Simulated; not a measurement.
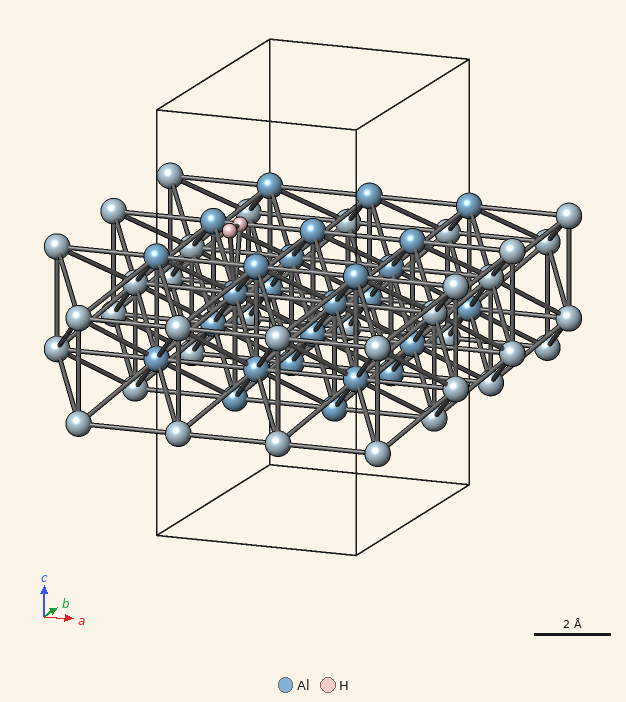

Figure 1. The input geometry (ball-and-stick view of the cell of the calculation, with the vacuum cut short, seen slightly off an axis; neighbours outside the cell are drawn fainter). An atom can appear more than once, as a periodic image.

# Run report: Al8H, single-point calculation

Al8H (slab, 18 atoms in the cell), computed with DFT PBE, scalar-relativistic, plane waves, PAW, PAW set soft_1, no spin polarisation.

The structure derives from an entry of the Crystallography Open Database. Figures and captions count atoms from 1; the log counts them from 0 in places.

## The input
```yaml
crystal:
  lattice:
    - [5.7135165837, 0.0, 0.0]
    - [0.0, 8.0801326415, 0.0]
    - [0.0, 0.0, 22.2432786975]
  atoms:
    - { symbol: Al, position: [0.25, 0.25, 0.179829604] }
    - { symbol: Al, position: [0.25, 0.75, 0.179829604] }
    - { symbol: Al, position: [0.75, 0.25, 0.179829604] }
    - { symbol: Al, position: [0.75, 0.75, 0.179829604] }
    - { symbol: Al, position: [0.0, 0.0, 0.2440458181] }
    - { symbol: Al, position: [0.0, 0.5, 0.2440458181] }
    - { symbol: Al, position: [0.5, 0.0, 0.2440458181] }
    - { symbol: Al, position: [0.5, 0.5, 0.2440458181] }
    - { symbol: Al, position: [0.25, 0.25, 0.3102598702] }
    - { symbol: Al, position: [0.25, 0.75, 0.3102598702] }
    - { symbol: Al, position: [0.75, 0.25, 0.3102598702] }
    - { symbol: Al, position: [0.75, 0.75, 0.3102598702] }
    - { symbol: Al, position: [0.0, 0.0, 0.370596386] }
    - { symbol: Al, position: [0.0, 0.5, 0.370596386] }
    - { symbol: Al, position: [0.5, 0.0, 0.370596386] }
    - { symbol: Al, position: [0.5, 0.5, 0.370596386] }
    - { symbol: H, position: [0.25, 0.2035898708, 0.3908272164] }
    - { symbol: H, position: [0.25, 0.2964101292, 0.3908272164] }
basis:
  ecutwfc: 420
kpoints:
  mp_grid: { grid: [5, 4, 1] }
hamiltonian:
  xc: pbe
  pseudopotentials: { kind: paw, paw: { folder: soft_1 } }
scf:
  occupations: { method: gaussian, width: 0.1 }
output:
  forces: true
  eigenvalues: true
  write_density: true
  write_potential: true
  elf: true
  volumetric_format: npy
efield:
  axis: 3
  dipole_correction: true
  ramp_width: 0.04
```

Run on 1 thread of Arm Neoverse V2, 24 GiB of memory available, shared host.

Launch command:
```bash
dft run input.yaml --threads 1 --pin off --max-ram 3072MiB --backend cpu --events-out ev --progress --plain --runs-dir out
```

## The program's output
```
Engine: dft, aarch64-unknown-linux-gnu
Pseudopotentials: kind: paw
Pseudopotential: Al, paw, valence charge 3, recommended cutoff 420 eV (normal), [file]
Pseudopotential: H, paw, valence charge 1, recommended cutoff 420 eV (normal), [file]
Functional definition: PBE
  parameter kappa = 0.804
  parameter beta = 0.06672455060314922
  exchange = pbe_x(kappa = kappa, mu = beta*pi^2/3)
  correlation = pbe_c(beta = beta)
Crystal: 18 atoms, lattice volume = 1026.883 Å³
Basis set: ecut = 420 eV, 20155 PW (Γ), exchange–correlation on 80×120×300 points (8 copies of the dense FFT grid, shifted against one another)
Bands: 43, of which v1, the nominal top of the filled ones, is band 25 counted from 1 (24 counted from 0)
Symmetry: 4 space group operations
Space group: Pmm2 (ITA 25), of the structure as read, at distance tolerance 1.0e-4 Å
k-points: 9 of 20
Non-local potential: Al, projectors of the file, l = 0: 2, l = 1: 2, l = 2: 1
Non-local potential: H, projectors of the file, l = 0: 2, l = 1: 1
PAW form: soft (Blöchl's): semilocal exchange-correlation on the pseudo side does not see the compensation charge
PAW one-centre angular grid: Al, 110 points (default); XC on 64 Gauss nodes
PAW one-centre angular grid: H, 110 points (default); XC on 64 Gauss nodes
Initial density: superposition of atomic densities (neutral atoms: chi_scale 0, normalization atom)
Initial wavefunctions: pseudopotential atomic-orbital guess
Functional: x = pbe(κ = 0.804, μ = 0.2195149727645171), c = pbe(β = 0.06672455060314922)
SCF iter   1: F=—  HF=-8628.501419 eV  |F-HF|=—  |Δ(HF+E_count)|=         —  Δρ=2.03e-2  dr2=1.69e1  ethr=3.10e-3  p=-0.000 e·Å  D=-5.00e-8 V/Å  ΔV_dip=0.00 eV  dr2_dipole=8.10e-2  V_vac-E_F(+/−)=6.26/6.26 eV  ⟨swp⟩=8.8  Hψ=2440  notcnv=0
efield: sawtooth ramp at fractional position 0.7653 (placed from the atoms, in the widest stretch of the axis that holds none; the zero of the levels goes with the place), width 0.0400; the density the first Hamiltonian is built on has a dipole p = -0.000 e·Å; the dipole correction subtracts the counter field D = -5.00e-8 V/Å, which shifts the + side's vacuum level by +0.00 eV against the − side's; the planar-averaged density in the ramp window peaks in size at 1.7e-7 e/Å³
preconditioner: auto → LDOS  [metal: Δε(μ)=0.029 eV  Ē_g=6.236 eV  σ=0.100 eV  W_gap=0.16  n_scr=84 (ndim 8)  ℏωp=8.0 eV  f_vac=0.565  D(μ)=10.69/eV (n_scr^D=40)  β→1.0]
SCF iter   2: F=—  HF=-8624.914657 eV  |F-HF|=—  |Δ(HF+E_count)|=    3.59e0  Δρ=7.70e-3  dr2=1.24e0  ethr=3.10e-3  p=-0.090 e·Å  D=-1.59e-2 V/Å  ΔV_dip=0.35 eV  dr2_dipole=1.69e-1  V_vac-E_F(+/−)=4.19/3.84 eV  ⟨swp⟩=3.9  Hψ=922  notcnv=0  defer=82
SCF iter   3: F=—  HF=-8624.979956 eV  |F-HF|=—  |Δ(HF+E_count)|=   6.53e-2  Δρ=1.51e-3  dr2=7.90e-2  ethr=2.48e-3  p=0.021 e·Å  D=3.61e-3 V/Å  ΔV_dip=-0.08 eV  dr2_dipole=7.93e-4  V_vac-E_F(+/−)=4.18/4.26 eV  ⟨swp⟩=3.1  Hψ=626  notcnv=0  defer=82
SCF iter   4: F=—  HF=-8624.973178 eV  |F-HF|=—  |Δ(HF+E_count)|=   6.78e-3  Δρ=4.01e-4  dr2=8.09e-3  ethr=1.58e-4  p=0.004 e·Å  D=6.67e-4 V/Å  ΔV_dip=-0.01 eV  dr2_dipole=1.61e-3  V_vac-E_F(+/−)=4.04/4.06 eV  ⟨swp⟩=2.7  Hψ=675  notcnv=0  defer=82
SCF iter   5: F=—  HF=-8624.972611 eV  |F-HF|=—  |Δ(HF+E_count)|=   5.68e-4  Δρ=1.15e-4  dr2=2.96e-4  ethr=1.62e-5  p=0.019 e·Å  D=3.29e-3 V/Å  ΔV_dip=-0.07 eV  dr2_dipole=2.64e-6  V_vac-E_F(+/−)=3.99/4.07 eV  ⟨swp⟩=2.7  Hψ=570  notcnv=0  defer=82
SCF iter   6: F=—  HF=-8624.972670 eV  |F-HF|=—  |Δ(HF+E_count)|=   5.99e-5  Δρ=3.15e-5  dr2=2.26e-5  ethr=5.93e-7  p=0.017 e·Å  D=3.08e-3 V/Å  ΔV_dip=-0.07 eV  dr2_dipole=1.77e-6  V_vac-E_F(+/−)=4.00/4.06 eV  ⟨swp⟩=2.1  Hψ=551  notcnv=0  defer=82
SCF iter   7: F=—  HF=-8624.972435 eV  |F-HF|=—  |Δ(HF+E_count)|=   2.35e-4  Δρ=1.14e-5  dr2=5.10e-6  ethr=4.53e-8  p=0.018 e·Å  D=3.15e-3 V/Å  ΔV_dip=-0.07 eV  dr2_dipole=1.53e-8  V_vac-E_F(+/−)=4.00/4.07 eV  ⟨swp⟩=2.0  Hψ=568  notcnv=0  defer=82
SCF iter   8: F=—  HF=-8624.972436 eV  |F-HF|=—  |Δ(HF+E_count)|=   7.67e-7  Δρ=2.45e-6  dr2=1.35e-7  ethr=1.02e-8  p=0.018 e·Å  D=3.16e-3 V/Å  ΔV_dip=-0.07 eV  dr2_dipole=1.56e-8  V_vac-E_F(+/−)=4.00/4.07 eV  ⟨swp⟩=2.4  Hψ=550  notcnv=0  defer=82
SCF iter   9: F=-8624.972436 eV  HF=-8624.972436 eV  |F-HF|=7.35e-8  |Δ(HF+E_count)|=   2.39e-7  Δρ=8.35e-7  dr2=1.28e-8  ethr=2.00e-10  p=0.018 e·Å  D=3.15e-3 V/Å  ΔV_dip=-0.07 eV  dr2_dipole=2.78e-11  V_vac-E_F(+/−)=4.00/4.07 eV  ⟨swp⟩=34.6  Hψ=4319  notcnv=0
SCF 1 converged in 9 iterations: F = -8624.972436 eV  dr2 = 1.28e-8
  greatest PAW one-centre occupation: 0.487 electrons in one spin orbital (limit 2), on the Al atom at site 14 (counted from 0), in its partial waves of l = 0
WARN: The input density's exchange-correlation potential varies sharply where the density is thin. Do not read a vacuum level from v_tot or v_xc, or from such a field of the output density. On a cell that repeats whose density bears no net charge and no dipole along the vacuum's axis use v_es (v_loc + v_h of the components); under efield.dipole_correction with no amplitude use v_es + v_field, which holds any external_charges[].barrier, or the levels of the report's work_function block, which leave it out; under a non-zero efield.amplitude the vacuum is tilted and has no level; on a cell that repeats and bears such a dipole with no correction it is tilted too, and efield.dipole_correction with no amplitude gives each side of its ramp a level where efield: is served; in a cell that repeats whose density bears a net charge (total_charge, or a fill off its count) it is curved and has none; of a slab under crystal.periodic whose density bears no net charge use v_es, which has a level on each side, short of where the two are joined; of another it falls or rises all the way out and has none; of a slab beside external_charges read slab_vacuum_level instead, which it has where they leave it neutral. The grid or the basis barely resolves most such structure, and the values can differ between equally converged runs; as a rule a tighter scf.convergence.dr2_threshold does not remove it. Where the density itself ripples (under the LDA too) a higher basis.ecutwfc lessens it. The files hold the spikes' plane waves up to the density's cutoff. Files: v_tot and the like, and their columns of v_z.tsv (output.write_potential); v_xc and the like, and their columns of v_comp_z.tsv (output.write_potential_components); where files of the output density stand in their place, no point of their own thin density is over the threshold below, and this is of outcome.potential() and, of a run that writes arrays (npy), the arrays of these names. Measured: with its Gaussian average of σ = 0.25 Å subtracted twice, the exchange-correlation potential is over 0.1 eV at 10 of the grid points where the equally averaged density (valence and model cores) is under 1e-3 e/Å³, and 0.112 eV at the most among them, at an averaged density of 6.8e-8 e/Å³. See output.write_potential in the manual, Limitations
SCF converged after 9 iterations
Free energy (F): -8624.972436 eV
Harris-Foulkes:  -8624.972436 eV  (|F-HF|=7.35e-8)
Internal energy: -8624.941075 eV  (E = F + TS)
E sigma→0 (E₀):  -8624.956756 eV
Entropy (-TS):   -0.031361 eV (-1.742 meV/atom)
Fermi energy:    -0.846002 eV
Dipole field:    D = 0.003150 V/Å  (p = 0.017876 e·Å, saw-weighted, corrected)
Work function:   Φ+ = 3.9954 eV   Φ− = 4.0655 eV
Levels:          The Fermi level and band energies are counted from a zero that moves with the ramp; work functions are not
--- Per-component energies (eV) ---
  E_band       = -251.862655
  E_kinetic    = 365.328650
  E_local      = -9586.510563  (includes V_loc(G=0)·N_el)
  E_nonlocal   = 164.425593
  E_hartree    = 4666.237170
  E_xc         = -606.437162
  E_vxc        = -470.203797  (∫ρ·V_xc dr)
  E_paw        = -7511.315178  (= ΣΔE_a)
  E_vpaw       = -57.392458  (= ΣTr[D̂ρ^β])
  E_aug_tail   = -0.002088  (compensation charges beyond the density's cutoff)
  E_efield     = 0.000028  (sawtooth field / dipole correction)
  E_vefield    = 0.016030  (∫n·V_field dr)
  E_ewald      = 3883.332476
  E_smearing   = -0.031361  (= −TS)
  E_closure    = 0.000000  (closes the sum)
  Σ components = -8624.972436   (vs F -8624.972436, Δ=0.00e0)
--- Forces (eV/Å), atoms counted from 1 ---
  atom   1  Al    -0.00000000    -0.00000000     0.20427664
  atom   2  Al    -0.00000000    -0.00000000     0.21326220
  atom   3  Al    -0.00000000    -0.00000000     0.25110914
  atom   4  Al    -0.00000000     0.00000000     0.28543539
  atom   5  Al    -0.01046773     0.00590418    -0.28304815
  atom   6  Al    -0.01046773    -0.00590418    -0.28304815
  atom   7  Al     0.01046773     0.00590418    -0.28304815
  atom   8  Al     0.01046773    -0.00590418    -0.28304815
  atom   9  Al     0.00000000    -0.00000000    -1.25241383
  atom  10  Al    -0.00000000     0.00000000     0.08979788
  atom  11  Al    -0.00000000     0.00000000     0.09833915
  atom  12  Al     0.00000000    -0.00000000    -0.00731546
  atom  13  Al    -0.24954455    -0.45521968    -0.09712880
  atom  14  Al    -0.24954455     0.45521968    -0.09712880
  atom  15  Al     0.24954455    -0.45521968    -0.09712880
  atom  16  Al     0.24954455     0.45521968    -0.09712880
  atom  17  H      0.00000000    -2.69840061     0.81909972
  atom  18  H     -0.00000000     2.69840061     0.81909972
  max |Σ_I F_I| component: 1.72e-5 eV/Å
--- Band table (eV; the first three rows and the last of 9) ---
  k-point 0: bands = ["-12.1174", "-10.6128", "-8.9608", "-8.7598", "-8.1113", "-6.6978", "-6.5859", "-6.5768", "-6.1060", "-5.0972", "-4.7404", "-4.6528", "-4.4369", "-4.2684", "-4.2657", "-3.8674", "-3.3964", "-3.0056", "-2.7257", "-2.6178", "-2.5582", "-2.3619", "-1.6280", "-1.4773", "-1.1956", "-1.1094", "-0.8592", "-0.5854", "0.3066", "0.3627", "0.6951", "0.9172", "0.9581", "1.0372", "1.1581", "1.2154", "1.2719", "1.8389", "2.0560", "2.2850", "2.4301", "2.7356", "2.7863"]
  k-point 1: bands = ["-12.0877", "-10.5763", "-9.6421", "-8.1572", "-7.8390", "-6.9111", "-6.5624", "-6.3285", "-5.5781", "-5.4807", "-5.3838", "-5.0162", "-4.4167", "-4.1478", "-4.0356", "-3.5645", "-3.4601", "-3.3376", "-2.9717", "-2.6710", "-2.3813", "-2.1585", "-1.8202", "-1.0058", "-0.9894", "-0.9350", "-0.7217", "-0.1947", "-0.1829", "0.0618", "0.1642", "0.2957", "0.7654", "0.8799", "1.1177", "1.6084", "1.8223", "1.9365", "2.0308", "2.1435", "2.3299", "2.3704", "2.6352"]
  k-point 2: bands = ["-12.0558", "-10.5205", "-9.9647", "-8.1641", "-7.5174", "-6.1934", "-6.1636", "-6.1155", "-6.0739", "-6.0712", "-5.7598", "-5.1611", "-4.8044", "-3.8965", "-3.8183", "-3.7248", "-3.6251", "-3.5015", "-2.4606", "-2.1664", "-2.0768", "-1.8446", "-1.8157", "-1.7706", "-1.4467", "-0.8187", "-0.7572", "-0.6365", "-0.5427", "0.0954", "0.4386", "0.6761", "0.7383", "0.8468", "1.0661", "1.1291", "1.9219", "2.1513", "2.2468", "2.2726", "2.3644", "2.5834", "2.7594"]
  k-point 8: bands = ["-11.9195", "-9.8036", "-9.5319", "-8.9121", "-8.6376", "-7.4564", "-7.0835", "-6.5721", "-6.0366", "-5.4425", "-5.1975", "-4.6323", "-4.4978", "-4.4043", "-4.0490", "-3.5731", "-3.3280", "-2.8465", "-2.4175", "-2.0375", "-2.0278", "-1.9751", "-1.4863", "-1.4838", "-0.9349", "-0.4987", "-0.4864", "0.3364", "0.3705", "0.5889", "0.6202", "0.8172", "1.2461", "1.5842", "1.6222", "1.7046", "2.0735", "2.2323", "2.6268", "2.7097", "2.7691", "2.9504", "3.0340"]
```

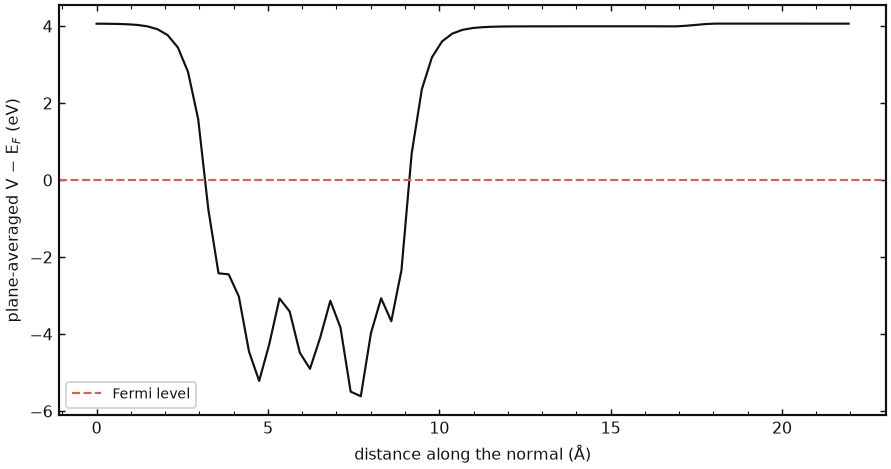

Figure 2. Plane average of the electrostatic potential energy of an electron across the cell, from the Fermi level. The vacuum level lies 4.00 eV above the Fermi level on the upper side and 4.07 eV on the lower.

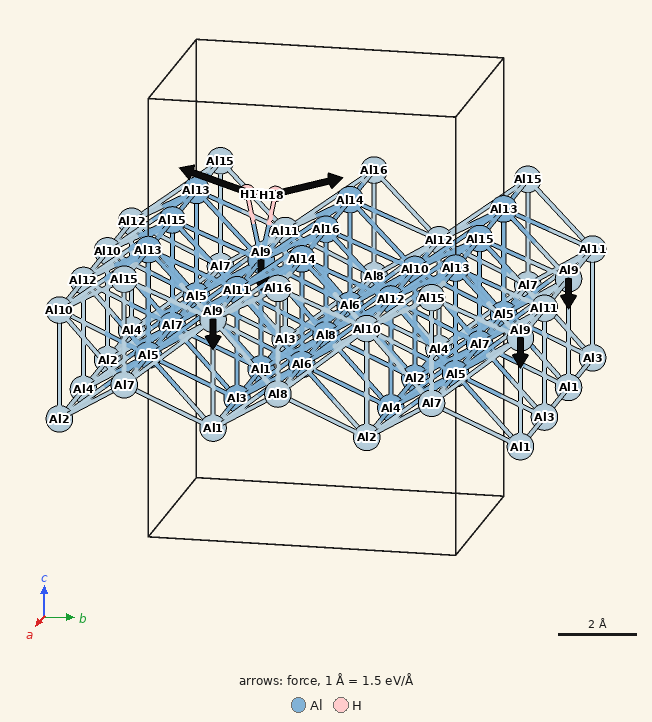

Figure 3. Forces on the atoms as black arrows (ball-and-stick view of the cell of the calculation, with the vacuum cut short, seen slightly off an axis; neighbours outside the cell are drawn fainter; atoms are numbered from 1 in the order of the input); the smallest are left out. The largest act on H17, H18 (2.82 eV/Å); Al9 (1.25 eV/Å). The geometry is not a stationary point of this energy.

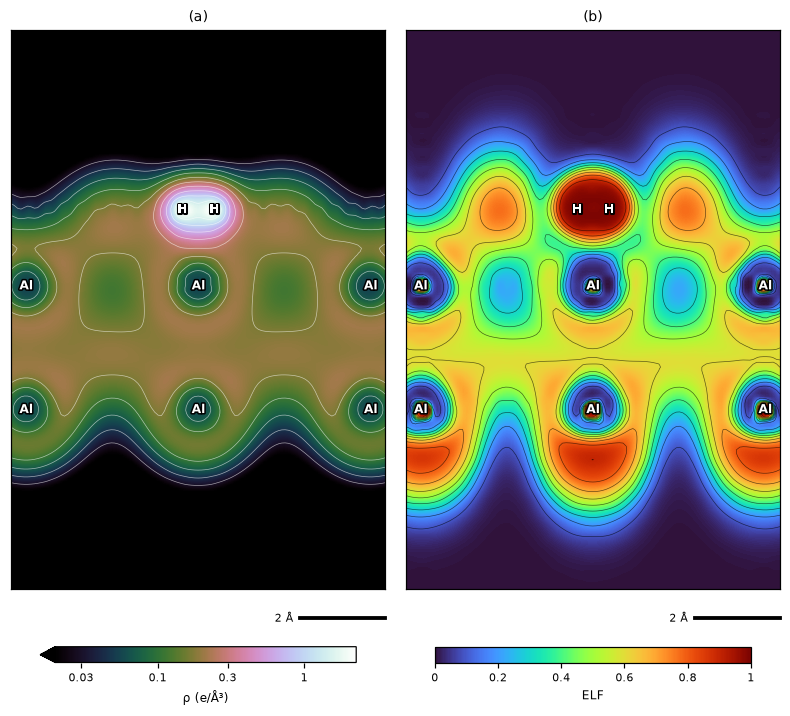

Figure 4. (a) valence charge density (pseudo); (b) ELF on the (100) plane of the calculation cell, a cut from vacuum to vacuum. Atoms in the plane: Al and H. H–H (0.75 Å): ρ at the midpoint is about 1.7 e/Å³; the ELF is about 1 at the midpoint (a covalent bond by its length). Al–H (1.83 Å): ρ at the midpoint is about 0.27 e/Å³; the ELF climbs to about 1 towards the hydrogen, as it does in any bond to H. Al–Al (2.90 Å): ρ is about 0.2 e/Å³ halfway; the ELF is about 0.60 at the midpoint; no localised pair between them. The density dies away to nearly zero in the vacuum. The fields are those of the smooth PAW valence density.

## Results in brief

- outcome: converged
- electrons treated: 50
- free energy: −8624.9724 eV
- work function, top face: 4.00 eV
- work function, bottom face: 4.07 eV
- Fermi energy: −0.846 eV
- gap on the k-point mesh: none (metallic)
- work function (upper face): 4.00 eV
- largest force (length of the vector): 2.820 eV/Å
- wall time: 43 s
- peak memory: 0.94 GiB

## Remarks

The program warns: the exchange-correlation potential is rough where the density is thin.
